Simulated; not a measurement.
# Si_C (site 1) in SiC (P6_3mc), charge +1, part 2 of 2

Aim: the structure, spin and electronic states of Si_C (site 1) in SiC (P6_3mc) with charge +1. The model is a cell of 108 host atoms with 1 C taken out and 1 Si put in.

Plane-wave PAW DFT, r2SCAN; relaxation and single points of a defect supercell at fixed charge in a uniform background.

So far: The starting structure; Relaxation, r2SCAN.

### 3. Single point on the relaxed structure

Level of this step: plane-wave PAW DFT, r2SCAN; single point of a charged defect supercell on the structure relaxed with r2SCAN; PAW set soft_1.

Defect states can disperse in a cell of this size, so the energy is taken again at a 2×2×2 shifted mesh, on the relaxed structure. This run also reports how far each state near the gap is spread, and the spin density at the nuclei.

The sampling is now a 2×2×2 shifted mesh.

The input, qp1_M1.point/input.yaml:

```yaml
crystal:
  checkpoint: "../qp1_M1.relax.run"
  host: checkpoint
total_charge: 1
basis:
  ecutwfc: 500
  xc_grid: 2
hamiltonian:
  xc: r2scan
  pseudopotentials: { kind: paw, paw: { folder: soft_1 } }
kpoints:
  mp_grid: { grid: [2, 2, 2], shift: [0.5, 0.5, 0.5] }
magnetization:
  spin_polarized: true
  initial_magnetization: 1
  spin_locking: { lock_magnetization: hard }
scf:
  occupations: { method: fermi_dirac, width: 0.01 }
  max_iter: 100
output:
  forces: true
  eigenvalues: true
  charged_corrections:
    epsilon: [7.09, 7.09, 7.35]
    static_epsilon: [10.43, 10.43, 10.95]
    defect_position: [0.555556, 0.444444, 0.541528]
  eigenstates: { localisation: true }
  populations: true
  efg: {}
checkpoint:
  read: "../qp1_M1.relax.run"
  write: "../qp1_M1.point.run"
  compress: false
  write_wavefunctions: false
  write_every: 100000
```

Run with:

```
dft run input.yaml --threads 8 --pin off --max-ram 15073MiB --backend cpu --events-out ev --progress --plain --runs-dir out
```

Numbers of over 12 decimals in the logs are rounded to 6 here.

What it wrote:

```text
[...]
crystal.checkpoint: the structure is that of <dir>, a `relax` run, at its step 9: its result, under r2scan at a charge of 1 e; 108 atoms read, 0 with a starting moment; crystal.structure_sha256 for this input is
[...]
Crystal: 108 atoms, lattice volume = 1116.095 Å³
Basis set: ecut = 500 eV, 28399 PW (Γ), exchange–correlation on 144×144×240 points (8 copies of the dense FFT grid, shifted against one another)
Bands: 324, of which v1, the nominal top of the filled ones, is band 216 counted from 1 (215 counted from 0)
Symmetry: 1 space group operations
[...]
k-points: 4 of 8 (time reversal used)
[...]
Stability of the state it starts from, as read at its close in the collinear treatment: not read, because the mixer in use, unlike msr1, does not test its closes by its own steps (another_mixer); its run was given moments
Starting moments: Σ|m| = 1 μB on 108 of 108 sites; this step starts from the density that it was given
[...]
SCF iter  13: F=-48524.551605 eV  HF=-48524.551605 eV  |F-HF|=5.09e-10  |Δ(HF+E_count)|=   6.19e-9  Δρ=3.80e-7 (↑3.80e-7 ↓3.55e-7)  dr2=4.23e-9  dr2_τ=2.91e-11  dr2_m=2.01e-10  M=1.000 μB ∫|m|=1.113 μB  ethr=6.76e-12  ⟨swp⟩=4.0  Hψ=7060  notcnv=0
SCF 1 converged in 13 iterations: F = -48524.551605 eV  dr2 = 4.23e-9
[...]
this state was not tested for a lower state beside it, because the mixer in use, unlike msr1, does not test its closes by its own steps (another_mixer; see scf.mixing.algorithm and scf.lower_state_search)
SCF converged after 13 iterations
Magnetization: 1.0000 μB (216.0000 up, 215.0000 down)
Absolute magnetization: 1.1161 μB (∫|ρ↑−ρ↓|, with the PAW one-centre terms)
[...]
Per-site moments (μB) at R_I (Å): [(-4.563006668930626e-5, 0.775156), (0.000596455, 0.769268), (-0.000372756, 0.773962), [... 105 left out ...]
Free energy (F): -48524.551605 eV
[...]
Internal energy: -48524.550362 eV  (E = F + TS)
E sigma→0 (E₀):  -48524.550983 eV
Entropy (-TS):   -0.001243 eV (-0.012 meV/atom)
Fermi energy:    9.784691 (↑ 10.830107, ↓ 9.784691) eV
[...]
--- Forces (eV/Å), atoms counted from 1 ---
  atom   1  Si     0.04639241    -0.02299895     0.04206732
  atom   2  Si     0.04492288    -0.05574704    -0.01155969
  [... 8 atoms left out ...]
  atom  11  C      0.21754034    -0.00254328     0.11903004
  [... 11 atoms left out ...]
  atom  23  C      0.04653351    -0.15776195    -0.11766996
  [... 23 atoms left out ...]
  atom  47  C      0.22372403    -0.28350661    -0.07105784
  [... 3 atoms left out ...]
  atom  51  Si    -0.06607058     0.03051771    -0.01087899
  [... 1 atom left out ...]
  atom  53  Si    -0.48580530     0.42161952    -0.16678464
  [... 5 atoms left out ...]
  atom  59  Si     0.74901723    -0.42956085    -0.04293936
  [... 11 atoms left out ...]
  atom  71  C      0.15767502     0.04605180    -0.12608464
  [... 17 atoms left out ...]
  atom  89  Si    -0.62080653     0.36329035     0.45670659
  [... 5 atoms left out ...]
  atom  95  C      0.36096233    -0.06055980    -0.06719912
  [... 5 atoms left out ...]
  atom 101  Si    -0.61325061     0.20827445    -0.16097422
  [... 7 atoms left out ...]
  max |Σ_I F_I| component: 4.12e-2 eV/Å
--- PAW observables at the nuclei: V_zz in 10²¹ V/m², potentials from the cell's mean, atoms counted from 1 ---
  [... 20 lines on atoms farther from the defect left out ...]
  atom  11  C  V_zz =    +0.305420   η = 0.9977   by run symmetry: allowed
            electrostatic potential = -418.307987 V   contact ρ = 865.756338 e/Å³   contact ρ_s (e/Å³): all electrons +0.068879, valence +0.134195
  [... 22 lines on atoms farther from the defect left out ...]
  atom  23  C  V_zz =    +0.439106   η = 0.2498   by run symmetry: allowed
[...]
atom  47  C  V_zz =    +0.465576   η = 0.1134   by run symmetry: allowed
[...]
atom  51  Si V_zz =    -1.011955   η = 0.2848   by run symmetry: allowed
[...]
atom  53  Si V_zz =    -0.933727   η = 0.4978   by run symmetry: allowed
[...]
atom  59  Si V_zz =    -4.066570   η = 0.1041   by run symmetry: allowed
[...]
atom  71  C  V_zz =    +0.449085   η = 0.2248   by run symmetry: allowed
[...]
atom  89  Si V_zz =    +1.212327   η = 0.7986   by run symmetry: allowed
[...]
atom  95  C  V_zz =    +0.457497   η = 0.0664   by run symmetry: allowed
[...]
atom 101  Si V_zz =    -0.936442   η = 0.5007   by run symmetry: allowed
[...]
F Makov-Payne    = n/a  (the rows are of the electrons' constant alone; dft place-levels tells what screens the charge)
[...]
--- Band table (eV; the first three rows and the last of 8) ---
[...]
[... further k-points left out ...]
--- Löwdin populations: 108 sites ---
  site symbol       q [e]    m [muB]
     0     Si      2.9246    -0.0002
     1     Si      2.9231    -0.0006
  [... 8 atoms left out ...]
    10      C      4.9465     0.0814
  [... 11 atoms left out ...]
    22      C      4.9436     0.0584
  [... 23 atoms left out ...]
    46      C      4.9435     0.0578
  [... 3 atoms left out ...]
    50     Si      3.1593    -0.0104
  [... 1 atom left out ...]
    52     Si      3.1442     0.0333
  [... 5 atoms left out ...]
    58     Si      4.0684     0.2628
  [... 11 atoms left out ...]
    70      C      4.9439     0.0571
  [... 17 atoms left out ...]
    88     Si      3.1347     0.0434
  [... 5 atoms left out ...]
    94      C      4.9430     0.0590
  [... 5 atoms left out ...]
   100     Si      3.1450     0.0321
  [... 7 atoms left out ...]
  spilling = 0.010252 (of n_electrons = 431.000000)
```

It took 4.7 min on 8 threads of Arm Neoverse V1, shared host; peak memory 11 GiB.

Under r2SCAN at a 2×2×2 shifted mesh the largest force component on this structure is 0.75 eV/Å, so it isn't at rest in these settings.

States next to the filling edge at the first k-point, on the run's own zero (eigenstates.tsv). The participation number counts the atoms that a state is spread over, of 108; bands count from 0.

| spin | band | energy (eV) | occupation | participation | largest share on | share |
| --- | --- | --- | --- | --- | --- | --- |
| down | 209 | 8.816 | 1.00 | 67.5 | C106 | 0.03 |
| down | 210 | 8.907 | 1.00 | 67.9 | C12 | 0.03 |
| down | 211 | 9.004 | 1.00 | 64.2 | C43 | 0.04 |
| down | 212 | 9.097 | 1.00 | 69.1 | Si59 | 0.03 |
| down | 213 | 9.216 | 1.00 | 37.1 | Si59 | 0.11 |
| down | 214 | 9.476 | 1.00 | 21.3 | Si59 | 0.15 |
| down | 215 | 9.820 | 0.03 | 12.3 | Si59 | 0.21 |
| down | 216 | 12.244 | 0.00 | 80.8 | Si51 | 0.03 |
| down | 217 | 12.332 | 0.00 | 100.4 | Si75 | 0.02 |
| down | 218 | 12.561 | 0.00 | 86.3 | Si64 | 0.02 |
| down | 219 | 12.627 | 0.00 | 96.5 | Si4 | 0.02 |
| up | 210 | 8.846 | 1.00 | 63.9 | Si59 | 0.05 |
| up | 211 | 8.976 | 1.00 | 66.2 | C43 | 0.04 |
| up | 212 | 9.047 | 1.00 | 70.3 | Si59 | 0.03 |
| up | 213 | 9.140 | 1.00 | 71.0 | Si59 | 0.04 |
| up | 214 | 9.424 | 1.00 | 23.3 | Si59 | 0.15 |
| up | 215 | 9.560 | 1.00 | 15.8 | Si59 | 0.18 |
| up | 216 | 12.225 | 0.00 | 78.8 | Si51 | 0.03 |
| up | 217 | 12.315 | 0.00 | 98.7 | Si59 | 0.02 |
| up | 218 | 12.553 | 0.00 | 85.7 | Si64 | 0.02 |
| up | 219 | 12.613 | 0.00 | 94.3 | Si4 | 0.02 |
| up | 220 | 12.838 | 0.00 | 98.4 | Si59 | 0.02 |

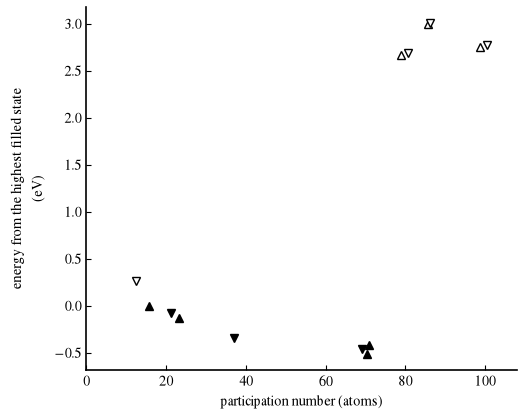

States next to the filling edge at the first k-point: energy against spread. Filled marks are occupied, open marks empty; triangles up and down are the spins.

Under r2SCAN at the first k-point of a 2×2×2 shifted mesh, the highest filled state is spin up, spread over 16 of 108 atoms, and the lowest empty one, 0.26 eV above it, is spin down, spread over 12 of 108 atoms.

Löwdin populations of the atoms near the centre, and their excess over far atoms of the same element, which can also hold differences between inequivalent host sites (the log counts sites from 0):

```
 atom  distance from the centre (Å)  electrons  excess
 Si59                          0.06      4.068   1.135
 Si53                          2.15      3.144   0.211
 Si89                          2.16      3.135   0.202
Si101                          2.16      3.145   0.212
 Si51                          2.19      3.159   0.226
  C47                          3.09      4.944  -0.032
  C95                          3.10      4.943  -0.033
  C23                          3.12      4.944  -0.032
```

The largest moments in the atoms' spheres: Si59 0.11, C11 0.05, C107 0.05, C23 0.04, C95 0.04, C71 0.04 μB.

Isotropic hyperfine couplings from the contact spin densities (Fermi contact term with core polarisation, no dipolar part), the largest:

| atom | isotope | distance from the centre (Å) | contact spin density (e/Å³) | A (MHz) |
| --- | --- | --- | --- | --- |
| Si59 | 29Si | 0.06 | 0.315 | -41.4 |
| Si5 | 29Si | 4.74 | -0.105 | 13.8 |
| C95 | 13C | 3.10 | 0.0718 | 12.0 |
| C23 | 13C | 3.12 | 0.0716 | 11.9 |
| C47 | 13C | 3.09 | 0.0696 | 11.6 |
| C71 | 13C | 3.12 | 0.0692 | 11.5 |
| C11 | 13C | 3.12 | 0.0689 | 11.5 |
| C107 | 13C | 3.13 | 0.0682 | 11.4 |
| Si51 | 29Si | 2.19 | -0.0823 | 10.8 |
| Si65 | 29Si | 3.63 | -0.0420 | 5.5 |

From the caveats of place-levels on the r2SCAN run of this state at a 2×2×2 shifted mesh, each cut to its opening words:

- charge +1 (1 μB): it parts from the run at its places by a charge that spreads by about 1.7 Å along one vector (1.4 Å or more is wide), by its potential at epsilon [7.09, 7.09, [...]
- charge +1 (1 μB): the host's ions (past the first shell or, of a walk that freed a part, those that it held) aren't shown at rest: they stand up to 0.094 Å off their sites, 3.11 [...]
- charge +1 (1 μB): its sublattices stand up to 0.0389 Å off the host's, which by the two runs' forces adds about +0.02 eV to its energy against the host's, and moves the band [...]
- charge +1 (1 μB): flagged: stability check not made

### 4. What came out

```yaml
charge: +1
total_moment: 1.00 μB, locked in the input
energy_gained_in_the_first_finished_relaxation_of_this_state_as_set_up: 8.60 eV, from the randomly displaced start
largest_displacement_from_the_ideal_sites: 0.31 Å
neighbours_of_si59: Si 2.15, Si 2.16, Si 2.16, Si 2.21, C 3.09, C 3.09, C 3.10, C 3.12, C 3.13, C 3.13, C 3.13 Å
correction_by_place_levels_image_charge_and_alignment_r2scan: 0.22 eV
move_of_si59_off_its_site: 0.06 Å
highest_filled_state_at_the_first_k_point: spin up, spread over 16 of 108 atoms
lowest_empty_state_at_the_first_k_point: 0.26 eV above it, spin down, spread over 12 of 108 atoms
```

At charge +1 the cell relaxes by 8.60 eV from its start (a figure that depends in part on that start) in its first finished relaxation; after the last one (r2SCAN) atoms stand up to 0.31 Å from the ideal sites; at the first k-point the highest filled state is spread over 16 of 108 atoms and the lowest empty one lies 0.26 eV above it. place-levels (r2SCAN) holds charge +1 at 1 μB, and puts (+2/+1) at -0.08 eV (with band filling) and (+1/0) at 0.12 eV above the valence top, with a gap of 2.37 eV. The energy fell by 8.600 eV from the randomly displaced start; against the sites as typed, Si51 ends farthest off, by 0.31 Å, once the mean shift is taken out. Against a neutral run at the same places, place-levels reads the difference in charge as wide (1.68 Å where it is widest against the cell, wide from 1.39 Å); the carrier so read can be that of either run. Keep in mind: r2SCAN makes the gap too small and tends to spread out bound carriers; force components of up to 0.75 eV/Å remain in a run at the final settings.

[Logs are printed without paths, hosts, clocks, repeated set-up lines and the standing remarks that a program may print on its own settings, such as how far it seeks lower states.]

[Hosts, paths, dates, database ids (printed as entryN), source tags and the programs' standing remarks are cut or masked in the printed files.]

[A defect's name tells the site on which it was built; relaxed atoms can leave that site.]

[For some hosts the program warned that the k-mesh of the response run may be too coarse for force constants and the static dielectric constant; such warnings are not shown here.]
